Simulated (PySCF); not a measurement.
# C2H5NO2 (SMILES NC(O)=CO): M06-2X/cc-pVDZ

Aim: the vertical singlet–triplet gap of C2H5NO2 at M06-2X/cc-pVDZ, from 2 runs. Input form: a Python script.

Program for the calculation: PySCF 2.14.0.

### 1 Starting point

C2H5NO2 has 10 atoms, charge 0, and is taken as a singlet. As SMILES, `NC(O)=CO`. Geometry: relaxed at PBE0-D4/def2-TZVP.

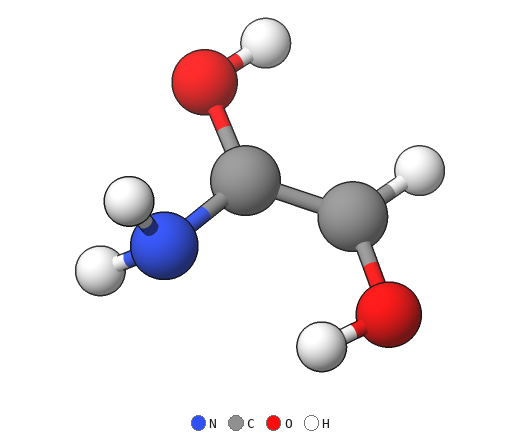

The structure, seen from a chosen angle (nitrogen blue, carbon grey, oxygen red, hydrogen white).

### 2 The energy at M06-2X/cc-pVDZ

input.py

```python
# NC(O)=CO
from pyscf import gto, dft

molecule = gto.M(
    atom='''
N    0.626700   1.158600   0.097800
C    0.030700  -0.020300  -0.380800
O    0.058900  -0.172600  -1.744700
C   -0.503100  -0.882600   0.482800
O   -0.503500  -0.683100   1.824900
H    0.167300   1.983300  -0.272900
H    1.606000   1.210300  -0.160600
H   -0.366300  -1.002700  -1.981800
H   -0.978200  -1.809000   0.183000
H   -0.055400   0.166900   1.955000
''',
    verbose=4,
    basis='cc-pvdz',
    max_memory=1860,
)

ks = dft.RKS(molecule, xc='m06-2x')
ks.grids.level = 5
ks.conv_tol = 1e-10
ks.kernel()
if not ks.converged:
    ks = ks.newton().run(ks.mo_coeff, ks.mo_occ)

e_final = ks.e_tot
print('E = %.10f Eh' % e_final)
```

Started as:

```sh
$ OMP_NUM_THREADS=1 python input.py
```

The program printed:

```text
PySCF version 2.14.0

[INPUT] num. atoms = 10
[INPUT] num. electrons = 40
[INPUT] charge = 0
[INPUT] spin (= nelec alpha-beta = 2S) = 0
[INPUT] symmetry False subgroup None
[INPUT] Mole.unit = angstrom
[INPUT] Symbol           X                Y                Z      unit          X                Y                Z       unit  Magmom
[INPUT]  1 N      0.626700000000   1.158600000000   0.097800000000 AA    1.184291362265   2.189436687921   0.184815214982 Bohr   0.0
[INPUT]  2 C      0.030700000000  -0.020300000000  -0.380800000000 AA    0.058014592024  -0.038361440329  -0.719607708234 Bohr   0.0
[INPUT]  3 O      0.058900000000  -0.172600000000  -1.744700000000 AA    0.111304868737  -0.326166729100  -3.297005169529 Bohr   0.0
[INPUT]  4 C     -0.503100000000  -0.882600000000   0.482800000000 AA   -0.950721213269  -1.667872277541   0.912359772940 Bohr   0.0
[INPUT]  5 O     -0.503500000000  -0.683100000000   1.824900000000 AA   -0.951477103719  -1.290871915690   3.448561204719 Bohr   0.0
[INPUT]  6 H      0.167300000000   1.983300000000  -0.272900000000 AA    0.316151180640   3.747893822850  -0.515706259394 Bohr   0.0
[INPUT]  7 H      1.606000000000   1.210300000000  -0.160600000000 AA    3.034900156051   2.287135528561  -0.303490015605 Bohr   0.0
[INPUT]  8 H     -0.366300000000  -1.002700000000  -1.981800000000 AA   -0.692206679428  -1.894828385101  -3.745059233663 Bohr   0.0
[INPUT]  9 H     -0.978200000000  -1.809000000000   0.183000000000 AA   -1.848530095050  -3.418514559338   0.345819880795 Bohr   0.0
[INPUT] 10 H     -0.055400000000   0.166900000000   1.955000000000 AA   -0.104690827301   0.315395290190   3.694414573525 Bohr   0.0

nuclear repulsion = 179.722977908162
number of shells = 40
number of NR pGTOs = 165
number of NR cGTOs = 95
basis = cc-pvdz
ecp = {}

******** <class 'pyscf.dft.rks.RKS'> ********
method = RKS
initial guess = minao
damping factor = 0
level_shift factor = 0
DIIS = <class 'pyscf.scf.diis.CDIIS'>
diis_start_cycle = 1
diis_space = 8
diis_damp = 0
SCF conv_tol = 1e-10
SCF conv_tol_grad = None
SCF max_cycles = 50
direct_scf = True
direct_scf_tol = 1e-13
XC library pyscf.dft.libxc version 7.0.0
    S. Lehtola, C. Steigemann, M. J.T. Oliveira, and M. A.L. Marques.,  SoftwareX 7, 1–5 (2018)
XC functionals = m06-2x
    Y. Zhao and D. G. Truhlar.,  Theor. Chem. Acc. 120, 215 (2008)
    Y. Zhao and D. G. Truhlar.,  Theor. Chem. Acc. 120, 215 (2008)
radial grids:
    Treutler-Ahlrichs [JCP 102, 346 (1995); DOI:10.1063/1.469408] (M4) radial grids

becke partition: Becke, JCP 88, 2547 (1988); DOI:10.1063/1.454033
pruning grids: <function nwchem_prune>
grids dens level: 5
symmetrized grids: False
atomic radii adjust function: <function treutler_atomic_radii_adjust>
small_rho_cutoff = 0
Set gradient conv threshold to 1e-05
Initial guess from minao.
tot grids = 331728
init E= -285.19285980747
  HOMO = -0.225450790807056  LUMO = 0.0265732280770794  gap/eV = 6.85792
cycle= 1 E= -284.199245437558  delta_E= 0.994  |g|= 0.705  |ddm|= 3.02
  HOMO = -0.202803512232751  LUMO = 0.0852285175184924  gap/eV = 7.83775
cycle= 2 E= -284.188089515001  delta_E= 0.0112  |g|= 0.777  |ddm|= 1.12
  HOMO = -0.239722148934101  LUMO = 0.0868270758399454  gap/eV = 8.88586
cycle= 3 E= -284.295657730325  delta_E= -0.108  |g|= 0.0709  |ddm|= 0.605
  HOMO = -0.248711289309868  LUMO = 0.0873867406941637  gap/eV = 9.14569
cycle= 4 E= -284.296549731247  delta_E= -0.000892  |g|= 0.0319  |ddm|= 0.0729
  HOMO = -0.246386972778271  LUMO = 0.0892054487377045  gap/eV = 9.13193
cycle= 5 E= -284.296755052114  delta_E= -0.000205  |g|= 0.00913  |ddm|= 0.0335
  HOMO = -0.245804035052411  LUMO = 0.0889803104968561  gap/eV = 9.10995
cycle= 6 E= -284.296772723352  delta_E= -1.77e-05  |g|= 0.00333  |ddm|= 0.0102
  HOMO = -0.246164105649195  LUMO = 0.0889638330968507  gap/eV = 9.11930
cycle= 7 E= -284.296775274413  delta_E= -2.55e-06  |g|= 0.000456  |ddm|= 0.00308
  HOMO = -0.246212732836679  LUMO = 0.0889634047203525  gap/eV = 9.12061
cycle= 8 E= -284.296775324642  delta_E= -5.02e-08  |g|= 0.000259  |ddm|= 0.000749
  HOMO = -0.24618409553002  LUMO = 0.0889674286086  gap/eV = 9.11994
cycle= 9 E= -284.296775340461  delta_E= -1.58e-08  |g|= 3.12e-05  |ddm|= 0.000277
  HOMO = -0.246186372705189  LUMO = 0.0889675535321253  gap/eV = 9.12000
cycle= 10 E= -284.296775340865  delta_E= -4.03e-10  |g|= 1.39e-05  |ddm|= 7.54e-05
  HOMO = -0.246186629110834  LUMO = 0.0889678510428249  gap/eV = 9.12002
cycle= 11 E= -284.296775340902  delta_E= -3.77e-11  |g|= 5.69e-06  |ddm|= 1.41e-05
  HOMO = -0.24618659410591  LUMO = 0.0889680301935547  gap/eV = 9.12002
Extra cycle  E= -284.296775340902  delta_E= 2.27e-13  |g|= 6.02e-06  |ddm|= 8.89e-06
converged SCF energy = -284.296775340902
E = -284.2967753409 Eh
```

Run time: 55 s. Hardware: 1 thread of Arm Neoverse V1, shared host; peak memory 0.53 GiB.

### 3 The triplet

calc.py

```python
from pyscf import gto, dft

mol = gto.M(
    atom='''
N        0.626700       1.158600       0.097800
C        0.030700      -0.020300      -0.380800
O        0.058900      -0.172600      -1.744700
C       -0.503100      -0.882600       0.482800
O       -0.503500      -0.683100       1.824900
H        0.167300       1.983300      -0.272900
H        1.606000       1.210300      -0.160600
H       -0.366300      -1.002700      -1.981800
H       -0.978200      -1.809000       0.183000
H       -0.055400       0.166900       1.955000
''',
    spin=2,
    basis='cc-pvdz',
    verbose=4,
    max_memory=1860,
    charge=0,
)

calc0 = dft.UKS(mol)
calc0.xc = 'm06-2x'
calc0.grids.level = 5
calc0.conv_tol = 1e-10
calc0.kernel()
if not calc0.converged:
    calc0 = calc0.newton().run(calc0.mo_coeff, calc0.mo_occ)

energy = calc0.e_tot
print('Final energy', energy)
```

Started as:

```sh
$ OMP_NUM_THREADS=1 python calc.py
```

The program printed:

```text
PySCF version 2.14.0

[INPUT] num. atoms = 10
[INPUT] num. electrons = 40
[INPUT] charge = 0
[INPUT] spin (= nelec alpha-beta = 2S) = 2
[INPUT] symmetry False subgroup None
[INPUT] Mole.unit = angstrom
[INPUT] Symbol           X                Y                Z      unit          X                Y                Z       unit  Magmom
[INPUT]  1 N      0.626700000000   1.158600000000   0.097800000000 AA    1.184291362265   2.189436687921   0.184815214982 Bohr   0.0
[INPUT]  2 C      0.030700000000  -0.020300000000  -0.380800000000 AA    0.058014592024  -0.038361440329  -0.719607708234 Bohr   0.0
[INPUT]  3 O      0.058900000000  -0.172600000000  -1.744700000000 AA    0.111304868737  -0.326166729100  -3.297005169529 Bohr   0.0
[INPUT]  4 C     -0.503100000000  -0.882600000000   0.482800000000 AA   -0.950721213269  -1.667872277541   0.912359772940 Bohr   0.0
[INPUT]  5 O     -0.503500000000  -0.683100000000   1.824900000000 AA   -0.951477103719  -1.290871915690   3.448561204719 Bohr   0.0
[INPUT]  6 H      0.167300000000   1.983300000000  -0.272900000000 AA    0.316151180640   3.747893822850  -0.515706259394 Bohr   0.0
[INPUT]  7 H      1.606000000000   1.210300000000  -0.160600000000 AA    3.034900156051   2.287135528561  -0.303490015605 Bohr   0.0
[INPUT]  8 H     -0.366300000000  -1.002700000000  -1.981800000000 AA   -0.692206679428  -1.894828385101  -3.745059233663 Bohr   0.0
[INPUT]  9 H     -0.978200000000  -1.809000000000   0.183000000000 AA   -1.848530095050  -3.418514559338   0.345819880795 Bohr   0.0
[INPUT] 10 H     -0.055400000000   0.166900000000   1.955000000000 AA   -0.104690827301   0.315395290190   3.694414573525 Bohr   0.0

nuclear repulsion = 179.722977908162
number of shells = 40
number of NR pGTOs = 165
number of NR cGTOs = 95
basis = cc-pvdz
ecp = {}

******** <class 'pyscf.dft.uks.UKS'> ********
method = UKS
initial guess = minao
damping factor = 0
level_shift factor = 0
DIIS = <class 'pyscf.scf.diis.CDIIS'>
diis_start_cycle = 1
diis_space = 8
diis_damp = 0
SCF conv_tol = 1e-10
SCF conv_tol_grad = None
SCF max_cycles = 50
direct_scf = True
direct_scf_tol = 1e-13
number electrons alpha = 21  beta = 19
XC library pyscf.dft.libxc version 7.0.0
    S. Lehtola, C. Steigemann, M. J.T. Oliveira, and M. A.L. Marques.,  SoftwareX 7, 1–5 (2018)
XC functionals = m06-2x
    Y. Zhao and D. G. Truhlar.,  Theor. Chem. Acc. 120, 215 (2008)
    Y. Zhao and D. G. Truhlar.,  Theor. Chem. Acc. 120, 215 (2008)
radial grids:
    Treutler-Ahlrichs [JCP 102, 346 (1995); DOI:10.1063/1.469408] (M4) radial grids

becke partition: Becke, JCP 88, 2547 (1988); DOI:10.1063/1.454033
pruning grids: <function nwchem_prune>
grids dens level: 5
symmetrized grids: False
atomic radii adjust function: <function treutler_atomic_radii_adjust>
small_rho_cutoff = 0
Set gradient conv threshold to 1e-05
tot grids = 331728
init E= -285.19285980747
[... the frontier-level lines of each cycle are left out ...]


cycle= 1 E= -284.049810861727  delta_E= 1.14  |g|= 0.452  |ddm|= 2.51
cycle= 2 E= -284.039238107023  delta_E= 0.0106  |g|= 0.512  |ddm|= 0.721
cycle= 3 E= -284.132646518783  delta_E= -0.0934  |g|= 0.0557  |ddm|= 0.383
cycle= 4 E= -284.134038628651  delta_E= -0.00139  |g|= 0.0203  |ddm|= 0.0853
cycle= 5 E= -284.134270180737  delta_E= -0.000232  |g|= 0.00698  |ddm|= 0.027
cycle= 6 E= -284.134307731697  delta_E= -3.76e-05  |g|= 0.00257  |ddm|= 0.0155
cycle= 7 E= -284.134313345189  delta_E= -5.61e-06  |g|= 0.00109  |ddm|= 0.00657
cycle= 8 E= -284.134314702127  delta_E= -1.36e-06  |g|= 0.000372  |ddm|= 0.00286
cycle= 9 E= -284.134314836623  delta_E= -1.34e-07  |g|= 0.000237  |ddm|= 0.000734
cycle= 10 E= -284.134314876805  delta_E= -4.02e-08  |g|= 6.76e-05  |ddm|= 0.000329
cycle= 11 E= -284.13431488347  delta_E= -6.67e-09  |g|= 2.74e-05  |ddm|= 0.000195
cycle= 12 E= -284.134314884172  delta_E= -7.01e-10  |g|= 7.28e-06  |ddm|= 6.77e-05
cycle= 13 E= -284.13431488424  delta_E= -6.82e-11  |g|= 3.14e-06  |ddm|= 2.82e-05
Extra cycle  E= -284.134314884254  delta_E= -1.41e-11  |g|= 2.67e-06  |ddm|= 1.43e-05
converged SCF energy = -284.134314884254  <S^2> = 2.0078168  2S+1 = 3.0052067
Final energy -284.13431488425385
```

It took 2.1 min on 1 thread of Arm Neoverse V1, shared host; peak memory 0.55 GiB.

### 4 Results

At M06-2X/cc-pVDZ:

| quantity | value |
| --- | --- |
| singlet: total energy | -284.29678 Eh |
| singlet: dipole moment | 1.56 D |
| singlet: HOMO energy | -6.70 eV |
| singlet: LUMO energy | 2.42 eV |
| singlet: HOMO–LUMO gap | 9.12 eV |
| triplet: total energy | -284.13431 Eh |
| triplet: dipole moment | 1.49 D |
| triplet: HOMO energy (highest over α and β) | -2.41 eV |
| triplet: LUMO energy (lowest over α and β) | -1.34 eV |
| triplet: ⟨S²⟩ | 2.008 |
| vertical energy of the triplet above the singlet | 4.421 eV |

In words: At this shape the triplet lies 4.42 eV (427 kJ/mol) above the singlet. Mulliken charges (singlet) run from -0.22 on O5 to +0.16 on H8; they depend strongly on the basis. Mulliken charges (triplet) run from -0.20 on N1 to +0.16 on H8; they depend strongly on the basis.
